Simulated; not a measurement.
Single-point calculation, with input and output: CH₆AlN

System: CH₆AlN.
Method: RKS wB97X-V/def2-TZVPP.

The geometry comes from this level: PBE0-D4/def2-TZVP.

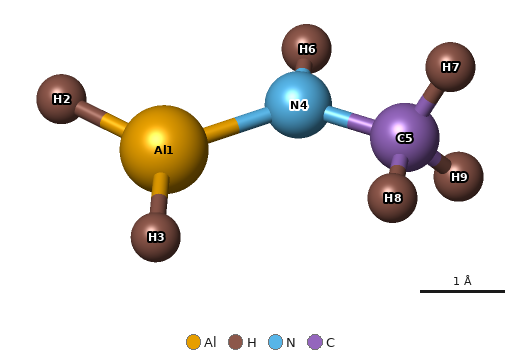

**Figure 1.** The structure (ball-and-stick view, seen at a tilt; atoms are numbered from 1 in the order of the input). Sticks mark near contacts.

Input file:
```yaml
crystal:
  periodic: [false, false, false]
  atoms:
    - {symbol: Al, position_ang: [0.554322, 0.359520, 1.087444]}
    - {symbol: H, position_ang: [0.868777, 1.840703, 1.552279]}
    - {symbol: H, position_ang: [-0.179523, -0.733349, 1.969172]}
    - {symbol: N, position_ang: [1.060917, -0.110233, -0.539544]}
    - {symbol: C, position_ang: [0.897364, -1.386431, -1.201626]}
    - {symbol: H, position_ang: [1.531609, 0.562160, -1.127356]}
    - {symbol: H, position_ang: [1.857361, -1.842408, -1.471674]}
    - {symbol: H, position_ang: [0.383112, -2.084880, -0.536933]}
    - {symbol: H, position_ang: [0.297886, -1.307852, -2.116417]}
basis:
  gaussian: {orbitals: def2-TZVPP}
hamiltonian: {xc: {name: wB97X-V}}
```

Launch command:
```bash
dft run in.yaml --threads 4 --pin off --events-out ev --progress --plain --max-ram 9574MiB
```

The program's output:
```
Functional definition: wB97X-V
  name "wB97X-V"
  cite "Mardirossian & Head-Gordon, Phys. Chem. Chem. Phys. 16, 9904 (2014) doi:10.1039/C3CP54374A"
  cite "Becke, J. Chem. Phys. 107, 8554 (1997) doi:10.1063/1.475007"
  cite "Vydrov & Van Voorhis, J. Chem. Phys. 133, 244103 (2010) doi:10.1063/1.3521275"
  parameter omega = 0.3/bohr
  parameter cx = 0.167
  parameter cx1 = 0.603
  parameter cx2 = 1.194
  parameter css0 = 0.556
  parameter css1 = -0.257
  parameter cos0 = 1.219
  parameter cos1 = -1.850
  parameter b = 6.0
  parameter c = 0.01
  exchange = spin_sum(e_x_unif_sr(omega)*poly(b97_u_x, 1 - cx, cx1, cx2)) + cx*exact_x_sr(omega) + exact_x_lr(omega)
  correlation = spin_sum(e_c_pw_same_spin*poly(b97_u_same, css0, css1))
      + integral(e_c_pw_opposite_spin*poly(b97_u_opposite, cos0, cos1)) + vv10(b, c)
977 factors; their error is unknown
258 factors; integrals over basis functions are off by at most 1.4e-5 eV
mean field evaluation 1: about -9216.4828 eV, gradient 5.0e1 eV
mean field evaluation 2: about -9215.9342 eV, gradient 5.2e1 eV
mean field evaluation 4: about -9221.4868 eV, gradient 1.7e0 eV
mean field evaluation 8: about -9221.5000 eV, gradient 5.6e-2 eV
mean field evaluation 16: about -9221.4988 eV, gradient 5.7e-5 eV
mean field -9221.49877569 eV, -338.8838294501 hartree, gradient 5.7e-5 eV, S^2 0.000000; 0 other end points of the search recorded, 0 dependent functions left out
reference -9221.49877348 eV, -338.8838293691 hartree; 16, 16 occupied and 172, 172 virtual orbitals, 977 factors
Total energy: -9221.49877348 eV, -338.8838293691 hartree
```

Key numbers:

| quantity | value |
| --- | --- |
| outcome | converged |
| total energy | −9221.4988 eV |
| SCF solution under orbital rotations | stable |
| hardware | 4 threads of Arm Neoverse V2, 23 GiB of memory available, shared host |
| wall time | 3.5 s (CPU time 13 s) |
| peak memory | 0.5 GiB |
